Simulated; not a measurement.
# Magnetic state of GdZn from several starts

Does GdZn prefer parallel or opposed moments?

Calculated with an electronic-structure code; LDA with U = 6 eV on Gd f; plane-wave spin-polarised DFT, collinear, default PAW files, self-consistent single point.

The database entry behind the starting cell differs from later determinations by our own check (about 0.4 % long), so it need not match the best structure at ambient conditions.

### 1. The structure

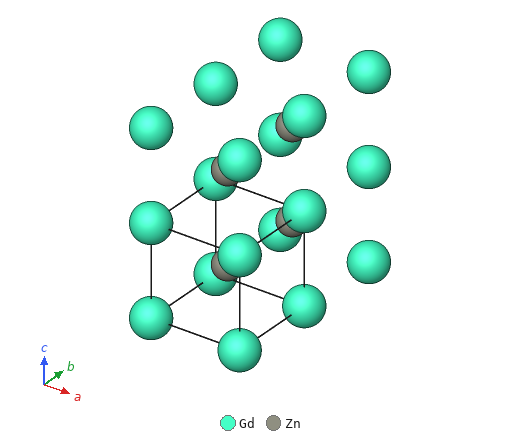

The starting structure, seen from a free direction (gadolinium teal, zinc grey). 1×2×2 cells are drawn. Some periodic images of atoms are drawn too.

### 2. Start 1: ferro +

A self-consistent run from these starting moments shows which magnetic state they lead to.

All moments start parallel, the simplest order.

input.yaml reads:

```yaml
crystal:
  lattice:
    - [3.618, 0.0, 0.0]
    - [0.0, 3.618, 0.0]
    - [0.0, 0.0, 3.618]
  atoms:
    - { symbol: Gd, position: [0.0, 0.0, 0.0], spin: 7.0 }
    - { symbol: Zn, position: [0.5, 0.5, 0.5] }
magnetization:
  spin_polarized: true
kpoints:
  mp_grid: { grid: [12, 12, 12] }
hamiltonian:
  xc: lda
  hubbard: { sites: [{ species: Gd, l: f, u_eff: 6.0 }] }
scf:
  occupations: { method: fermi_dirac, width: 0.15 }
  lower_state_search: "off"
checkpoint:
  write: ground.run
  compress: false
  write_wavefunctions: false
  write_every: 100000
```

Started as:

```bash
> dft run input.yaml --threads 2 --pin off --max-ram 5120MiB --backend cpu --events-out ev --progress --plain --runs-dir out
```

Numbers of over 12 decimals in the logs are rounded to 6 here.

What it wrote:

```text
Gd: projections on atomic orbitals take those of the free atom [Kr 4d10] 4f7 5s2 5p6 5d1 6s2, of charge +0.00 (hamiltonian.pseudopotentials.projection_atoms); the dataset's partial waves leave at most 2.5e-4 of an orbital's norm unspanned inside its sphere
Zn: projections on atomic orbitals take those of the free atom [Ar] 3d10 4s2, of charge +0.00 (hamiltonian.pseudopotentials.projection_atoms); the dataset's partial waves leave at most 6.8e-7 of an orbital's norm unspanned inside its sphere
Engine: dft, aarch64-unknown-linux-gnu
Pseudopotentials: kind: paw
Pseudopotential: Gd, paw, valence charge 18, recommended cutoff 420 eV (normal), Gd.paw
Pseudopotential: Zn, paw, valence charge 12, recommended cutoff 420 eV (normal), Zn.paw
Functional definition: SPW92
  exchange = slater_x
  correlation = pw_c
Crystal: 2 atoms, lattice volume = 47.359 Å³
Basis set: ecut = 420 eV, 925 PW (Γ)
Bands: 23, of which v1, the nominal top of the filled ones, is band 15 counted from 1 (14 counted from 0)
Symmetry: 48 space group operations
Space group: Pm-3m (ITA 221), of the structure as read, at distance tolerance 3.6e-5 Å
Magnetic group: BNS 221.92 (UNI 1594), of the structure as read, at distance tolerance 3.6e-5 Å
k-points: 84 of 1728
Non-local potential: Gd, projectors of the file, l = 0: 3, l = 1: 2, l = 2: 2, l = 3: 3
Non-local potential: Zn, projectors of the file, l = 0: 2, l = 1: 2, l = 2: 3, l = 3: 1
PAW form: soft (Blöchl's): semilocal exchange-correlation on the pseudo side does not see the compensation charge
PAW frozen core: Gd, regenerated for the run's functional, and the local potential with it (the file was generated under x = pbe(κ = 0.804, μ = 0.219515), c = pbe(β = 0.066725))
PAW frozen core: Zn, regenerated for the run's functional, and the local potential with it (the file was generated under x = pbe(κ = 0.804, μ = 0.219515), c = pbe(β = 0.066725))
PAW one-centre angular grid: Gd, 590 points (default); XC on 64 Gauss nodes
PAW one-centre angular grid: Zn, 590 points (default); XC on 64 Gauss nodes
Initial density: superposition of atomic densities (chi_scale 0.1, normalization cell)
Starting moments: Σ|m| = 7 μB on 1 of 2 sites
Initial wavefunctions: pseudopotential atomic-orbital guess
Functional: x = slater, c = lda
SCF iter   1: F=—  HF=-12371.466566 eV  |F-HF|=—  |Δ(HF+E_count)|=         —  Δρ=2.51e-1 (↑2.02e-1 ↓2.51e-1)  dr2=1.67e0  dr2_m=2.21e1  M=7.893 μB ∫|m|=7.900 μB  β_m=1.00  ethr=3.10e-3  ⟨swp⟩=5.1  Hψ=17009  notcnv=0
preconditioner: auto → Kerker (q_TF=auto, 2.528 Å⁻¹)  [metal: Δε(μ)=0.042 eV  Ē_g=11.534 eV  σ=0.150 eV  W_gap=0.07  n_scr=18 (ndim 8)  ℏωp=28.6 eV  f_vac=0.000  D(μ)=1.15/eV (n_scr^D=6)]
spin=Collinear: Kerker preconditioning applied to the charge; magnetization (m = ρ↑ − ρ↓) channel mixes plain (no charge-response kernel on spin).
SCF iter   2: F=—  HF=-12367.616071 eV  |F-HF|=—  |Δ(HF+E_count)|=    3.85e0  Δρ=3.20e-2 (↑1.03e-2 ↓3.20e-2)  dr2=5.60e-1  dr2_m=1.09e-1  M=7.718 μB ∫|m|=7.722 μB  β_m=0.30  ethr=3.10e-3  ⟨swp⟩=2.6  Hψ=9724  notcnv=0
SCF iter   3: F=—  HF=-12370.884946 eV  |F-HF|=—  |Δ(HF+E_count)|=    3.27e0  Δρ=1.68e-2 (↑1.06e-2 ↓1.68e-2)  dr2=8.09e-2  dr2_m=6.91e-2  M=7.687 μB ∫|m|=7.691 μB  β_m=0.30  ethr=1.87e-3  ⟨swp⟩=2.1  Hψ=8189  notcnv=0
SCF iter   4: F=—  HF=-12372.279494 eV  |F-HF|=—  |Δ(HF+E_count)|=    1.39e0  Δρ=1.01e-2 (↑1.01e-2 ↓9.81e-3)  dr2=1.58e-2  dr2_m=3.90e-2  M=7.662 μB ∫|m|=7.665 μB  β_m=0.30  ethr=2.70e-4  ⟨swp⟩=3.0  Hψ=8979  notcnv=0
SCF iter   5: F=—  HF=-12372.968659 eV  |F-HF|=—  |Δ(HF+E_count)|=   6.89e-1  Δρ=9.61e-3 (↑9.61e-3 ↓5.91e-3)  dr2=7.91e-3  dr2_m=2.46e-2  M=7.644 μB ∫|m|=7.647 μB  β_m=1.00  ethr=5.27e-5  ⟨swp⟩=2.7  Hψ=8169  notcnv=0
SCF iter   6: F=—  HF=-12373.235057 eV  |F-HF|=—  |Δ(HF+E_count)|=   2.66e-1  Δρ=3.01e-3 (↑3.01e-3 ↓1.38e-3)  dr2=4.79e-3  dr2_m=5.58e-4  M=7.608 μB ∫|m|=7.611 μB  β_m=0.30  ethr=2.64e-5  ⟨swp⟩=2.0  Hψ=7232  notcnv=0
SCF iter   7: F=—  HF=-12373.407895 eV  |F-HF|=—  |Δ(HF+E_count)|=   1.73e-1  Δρ=9.45e-4 (↑9.45e-4 ↓7.29e-4)  dr2=7.00e-5  dr2_m=2.45e-4  M=7.600 μB ∫|m|=7.603 μB  β_m=0.30  ethr=1.60e-5  ⟨swp⟩=2.2  Hψ=7622  notcnv=0
SCF iter   8: F=—  HF=-12373.496646 eV  |F-HF|=—  |Δ(HF+E_count)|=   8.88e-2  Δρ=7.14e-4 (↑7.14e-4 ↓7.01e-4)  dr2=8.72e-5  dr2_m=1.69e-4  M=7.594 μB ∫|m|=7.597 μB  β_m=0.30  ethr=2.33e-7  ⟨swp⟩=3.1  Hψ=7971  notcnv=0
SCF iter   9: F=—  HF=-12373.541845 eV  |F-HF|=—  |Δ(HF+E_count)|=   4.52e-2  Δρ=5.87e-4 (↑5.67e-4 ↓5.87e-4)  dr2=1.46e-5  dr2_m=1.40e-4  M=7.589 μB ∫|m|=7.592 μB  β_m=0.30  ethr=2.33e-7  ⟨swp⟩=2.1  Hψ=7287  notcnv=0
SCF iter  10: F=—  HF=-12373.563504 eV  |F-HF|=—  |Δ(HF+E_count)|=   2.17e-2  Δρ=5.22e-4 (↑5.02e-4 ↓5.22e-4)  dr2=6.57e-6  dr2_m=1.11e-4  M=7.586 μB ∫|m|=7.589 μB  β_m=0.30  ethr=4.86e-8  ⟨swp⟩=3.0  Hψ=7981  notcnv=0
SCF iter  11: F=—  HF=-12373.574316 eV  |F-HF|=—  |Δ(HF+E_count)|=   1.08e-2  Δρ=4.58e-4 (↑4.24e-4 ↓4.58e-4)  dr2=1.29e-6  dr2_m=8.42e-5  M=7.584 μB ∫|m|=7.587 μB  β_m=0.30  ethr=2.19e-8  ⟨swp⟩=3.3  Hψ=8494  notcnv=0
Mixer restart at iter 11: flushing history
spin-set hold released at iteration 11 (settled: charge residual and site-moment steps within their bounds): the magnetisation degrees of freedom join the quasi-Newton model from the next iteration; the mixer history was flushed
SCF iter  12: F=—  HF=-12373.579725 eV  |F-HF|=—  |Δ(HF+E_count)|=   5.41e-3  Δρ=3.90e-4 (↑3.80e-4 ↓3.90e-4)  dr2=1.17e-6  dr2_m=6.41e-5  M=7.581 μB ∫|m|=7.585 μB  β_m=0.65  ethr=4.29e-9  ⟨swp⟩=3.1  Hψ=8241  notcnv=0
SCF iter  13: F=—  HF=-12373.585137 eV  |F-HF|=—  |Δ(HF+E_count)|=   5.41e-3  Δρ=1.50e-4 (↑1.50e-4 ↓9.18e-5)  dr2=3.45e-6  dr2_m=6.15e-6  M=7.576 μB ∫|m|=7.579 μB  β_m=0.82  ethr=3.91e-9  ⟨swp⟩=3.0  Hψ=9786  notcnv=0
SCF iter  14: F=—  HF=-12373.585139 eV  |F-HF|=—  |Δ(HF+E_count)|=   2.13e-6  Δρ=2.92e-5 (↑2.92e-5 ↓2.57e-5)  dr2=3.87e-7  dr2_m=2.73e-7  M=7.575 μB ∫|m|=7.579 μB  β_m=0.91  ethr=3.91e-9  ⟨swp⟩=2.0  Hψ=6264  notcnv=0
SCF iter  15: F=—  HF=-12373.585139 eV  |F-HF|=—  |Δ(HF+E_count)|=   2.09e-7  Δρ=1.71e-5 (↑1.71e-5 ↓1.17e-5)  dr2=3.33e-7  dr2_m=8.50e-9  M=7.575 μB ∫|m|=7.578 μB  β_m=0.70  ethr=1.29e-9  ⟨swp⟩=2.2  Hψ=6367  notcnv=0
SCF iter  16: F=-12373.585139 eV  HF=-12373.585139 eV  |F-HF|=1.74e-8  |Δ(HF+E_count)|=   2.37e-7  Δρ=5.08e-6 (↑2.81e-6 ↓5.08e-6)  dr2=2.80e-8  dr2_m=2.67e-9  M=7.575 μB ∫|m|=7.578 μB  ethr=3.33e-10  ⟨swp⟩=2.0  Hψ=11916  notcnv=0
SCF 1 converged in 16 iterations: F = -12373.585139 eV  dr2 = 2.80e-8
  greatest PAW one-centre occupation: 0.997 electrons in one spin orbital (limit 2), on the Gd atom at site 0 (counted from 0), in its partial waves of l = 0
SCF converged after 16 iterations
Magnetization: 7.5750 μB (18.7875 up, 11.2125 down)
Absolute magnetization: 7.5799 μB (∫|ρ↑−ρ↓|, with the PAW one-centre terms)
Spin contamination: 0.0213 ħ² per cell (⟨S²⟩ above its minimum at these occupations)
Per-site moments (μB) at R_I (Å): [(7.246199, 1.292478), (0.039725, 1.292478)]
Free energy (F): -12373.585139 eV
Harris-Foulkes:  -12373.585139 eV  (|F-HF|=1.74e-8)
Internal energy: -12373.473077 eV  (E = F + TS)
E sigma→0 (E₀):  -12373.529108 eV
Entropy (-TS):   -0.112062 eV (-56.031 meV/atom)
Fermi energy:    11.677589 eV
--- Per-component energies (eV) ---
  E_band       = -7.415832
  E_kinetic    = 536.273607
  E_local      = -3619.499322  (includes V_loc(G=0)·N_el)
  E_nonlocal   = 903.815357
  E_hartree    = 1498.749403
  E_xc         = -367.967866
  E_vxc        = -307.284323  (∫ρ·V_xc dr)
  E_hubbard    = 0.049998  (on-site DFT+U / exact-exchange correction)
  E_vhub       = -20.932353  (the Hubbard potential's part of the band-sum identity)
  E_paw        = -7995.888601  (= ΣΔE_a)
  E_vpaw       = -497.294863  (= ΣTr[D̂ρ^β])
  E_aug_tail   = -0.000356  (compensation charges beyond the density's cutoff)
  E_ewald      = -3331.841471
  E_core_change = 2.836174  (= ΣΔE_core)
  E_smearing   = -0.112062  (= −TS)
  E_closure    = 0.000000  (closes the sum)
  Σ components = -12373.585139   (vs F -12373.585139, Δ=0.00e0)
Occupation matrices written to <dir>
```

Run time: 11 s. Hardware: 2 threads of Arm Neoverse V1, shared host; peak memory 0.45 GiB.

In the SCF lines HF is the Harris–Foulkes energy and dr2 the Hartree energy of the density residual, in eV; the loop may stop once dr2 is under the threshold and the program's other checks hold. Hψ counts applications of the Hamiltonian.

Site moment by atom:

```csv
atom,site moment (μB)
Gd1,7.25
Zn2,0.04
```

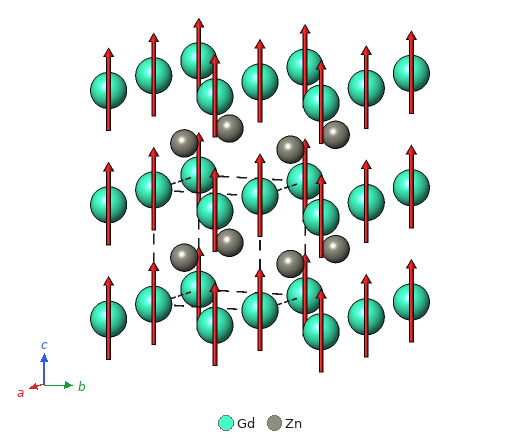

Site moment as arrows, the longest 7.25 μB. Up and down stand for the sign. Arrows give size and sign along the axis of quantisation, drawn up and down the page. 2×2×2 cells are drawn. Some periodic images of atoms are drawn too.

The run ends ferromagnetic, with moments up to 7.25 μB.

### 3. Start 2: antiferro q=(0,0,1/2) +−

Wavevectors q are in fractions of the reciprocal vectors of the first cell as typed.

Opposed moments come next; the k mesh has the same density, so that energies compare.

The cell is doubled to 4 atoms to hold this order.

input.yaml, the sections that differ from step 2:

```yaml
crystal:
  lattice:
    - [3.618, 0.0, 0.0]
    - [0.0, 3.618, 0.0]
    - [0.0, 0.0, 7.236]
  atoms:
    - { symbol: Gd, position: [0.0, 0.0, 0.0], spin: 7.0 }
    - { symbol: Gd, position: [0.0, 0.0, 0.5], spin: -7.0 }
    - { symbol: Zn, position: [0.5, 0.5, 0.25] }
    - { symbol: Zn, position: [0.5, 0.5, 0.75] }
kpoints:
  mp_grid: { grid: [12, 12, 6] }
# magnetization, hamiltonian, scf, checkpoint: as in step 2
```

What it wrote:

```text
[...]
band count auto-derived: 46, from the close of a first SCF at 45 (N_el = 60.0; filled up to band 30; 45 by the electrons, moments and atoms)
[...]
Crystal: 4 atoms, lattice volume = 94.719 Å³
Basis set: ecut = 420 eV, 1841 PW (Γ)
Bands: 45, of which v1, the nominal top of the filled ones, is band 30 counted from 1 (29 counted from 0)
Symmetry: 16 space group operations
[...]
k-points: 112 of 864
[...]
Starting moments: Σ|m| = 14 μB on 2 of 4 sites
Starting magnetic order: antiferromagnet; a translation exchanges its spin sublattices: spin-degenerate at every k-point
[...]
SCF iter   1: F=—  HF=-24742.952330 eV  |F-HF|=—  |Δ(HF+E_count)|=         —  Δρ=2.28e-1 (↑2.28e-1 ↓2.28e-1)  dr2=3.35e0  dr2_m=4.42e1  M=0.000 μB ∫|m|=15.461 μB  β_m=1.00  ethr=3.10e-3  ⟨swp⟩=6.2  Hψ=20088  notcnv=0
[...]
SCF iter  16: F=-24747.138511 eV  HF=-24747.138511 eV  |F-HF|=5.04e-8  |Δ(HF+E_count)|=   7.43e-7  Δρ=3.64e-6 (↑3.64e-6 ↓3.64e-6)  dr2=7.10e-8  dr2_m=1.64e-9  M=0.000 μB ∫|m|=14.910 μB  ethr=1.67e-10  ⟨swp⟩=4.1  Hψ=21073  notcnv=0
SCF 1, on 45 bands, converged in 16 iterations: F = -24747.138511 eV; the run's SCF on all bands comes behind
[...]
The result of the SCF on 45 bands, without forces or a stress, told ahead of the SCF on all bands, whose result is the run's:
SCF converged after 16 iterations
Magnetization: 0.0000 μB (30.0000 up, 30.0000 down)
Absolute magnetization: 14.9164 μB (∫|ρ↑−ρ↓|, with the PAW one-centre terms)
[...]
Per-site moments (μB) at R_I (Å): [(7.208939, 1.292478), (-7.208939, 1.292478), (8.549590226385054e-16, 1.292478), (-8.648447132023106e-16, 1.292478)]
Free energy (F): -24747.138511 eV
[...]
Internal energy: -24746.875890 eV  (E = F + TS)
E sigma→0 (E₀):  -24747.007201 eV
Entropy (-TS):   -0.262621 eV (-65.655 meV/atom)
Fermi energy:    11.679010 eV
[...]
--- Band table (eV; the first three rows and the last of 224) ---
  k-point 0 ↑: bands = [... 26 lower, 7.7863, 8.3492, 11.2738, 11.5178, 12.2979, 12.9769, 12.9769, 14.3844, ... 11 higher]
  k-point 1 ↑: bands = [... 26 lower, 7.1134, 9.0982, 11.2827, 11.5268, 12.2790, 13.0682, 13.0682, 14.3324, ... 11 higher]
  k-point 2 ↑: bands = [... 26 lower, 6.3331, 10.0723, 11.3012, 11.4323, 12.2406, 13.3154, 13.3154, 14.1835, ... 11 higher]
  k-point 111 ↓: bands = [... 26 lower, 8.3352, 10.4081, 10.4081, 10.6713, 10.6713, 13.1211, 13.3522, 13.7190, ... 11 higher]
Bands: 46, of which v1, the nominal top of the filled ones, is band 30 counted from 1 (29 counted from 0)
[...]
Starting moments: Σ|m| = 14 μB on 2 of 4 sites; this step starts from the density that it was given
iter 1 solved again at ethr=1.69e-8 eV; its pass at ethr=3.10e-3 eV (dr2=1.01e-5 eV) is discarded
[...]
SCF iter   2: F=-24747.138511 eV  HF=-24747.138511 eV  |F-HF|=1.88e-8  |Δ(HF+E_count)|=   1.00e-8  Δρ=2.57e-6 (↑2.57e-6 ↓2.57e-6)  dr2=4.02e-8  dr2_m=1.20e-9  M=0.000 μB ∫|m|=14.910 μB  ethr=1.18e-10  ⟨swp⟩=6.4  Hψ=18340  notcnv=0
SCF 2 converged in 2 iterations: F = -24747.138511 eV  dr2 = 4.02e-8
SCF converged after 18 iterations (16 of them on 45 bands)
Magnetization: 0.0000 μB (30.0000 up, 30.0000 down)
Absolute magnetization: 14.9164 μB (∫|ρ↑−ρ↓|, with the PAW one-centre terms)
[...]
Per-site moments (μB) at R_I (Å): [(7.208941, 1.292478), (-7.208941, 1.292478), (8.168962061105079e-16, 1.292478), (-8.267815984356078e-16, 1.292478)]
Free energy (F): -24747.138511 eV
[...]
Internal energy: -24746.875890 eV  (E = F + TS)
E sigma→0 (E₀):  -24747.007200 eV
Entropy (-TS):   -0.262621 eV (-65.655 meV/atom)
Fermi energy:    11.678996 eV
[...]
--- Band table (eV; the first three rows and the last of 224) ---
  k-point 0 ↑: bands = [... 26 lower, 7.7863, 8.3492, 11.2738, 11.5178, 12.2979, 12.9769, 12.9769, 14.3842, ... 12 higher]
  k-point 1 ↑: bands = [... 26 lower, 7.1134, 9.0982, 11.2826, 11.5267, 12.2790, 13.0682, 13.0682, 14.3323, ... 12 higher]
  k-point 2 ↑: bands = [... 26 lower, 6.3331, 10.0722, 11.3012, 11.4322, 12.2405, 13.3154, 13.3154, 14.1834, ... 12 higher]
  k-point 111 ↓: bands = [... 26 lower, 8.3352, 10.4081, 10.4081, 10.6713, 10.6713, 13.1211, 13.3522, 13.7190, ... 12 higher]
Occupation matrices written to <dir>
```

Run time: 43 s. Hardware: 2 threads; peak memory 0.95 GiB.

Site moment by atom:

```csv
atom,site moment (μB)
Gd1,7.21
Gd2,-7.21
Zn3,0.00
Zn4,0.00
```

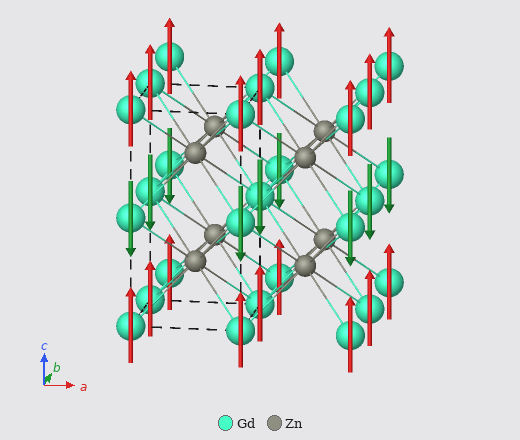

Site moment as arrows, the longest 7.21 μB. Up and down stand for the sign. Arrows give size and sign along the axis of quantisation, drawn up and down the page. The two directions have two colours. 2×2×1 cells are drawn. Some periodic images of atoms are drawn too.

The run ends antiferromagnetic, with moments up to 7.21 μB, 7.94 meV an atom above the first run in free energy.

(Continued in part 2 of 2.)

[Logs and program files are shortened in this print: banners, set-up blocks, solver, clock and traceback lines can be left out without a mark of their own.]

[Logs are printed without paths, hosts, clocks, repeated set-up lines and the standing remarks that a program may print on its own settings, such as how far it seeks lower states.]

[Hosts, paths, dates, database ids (printed as entryN), source tags and the programs' standing remarks are cut or masked in the printed files.]

[Where a cell is said to come from a database of computed structures, the database is the Materials Project.]
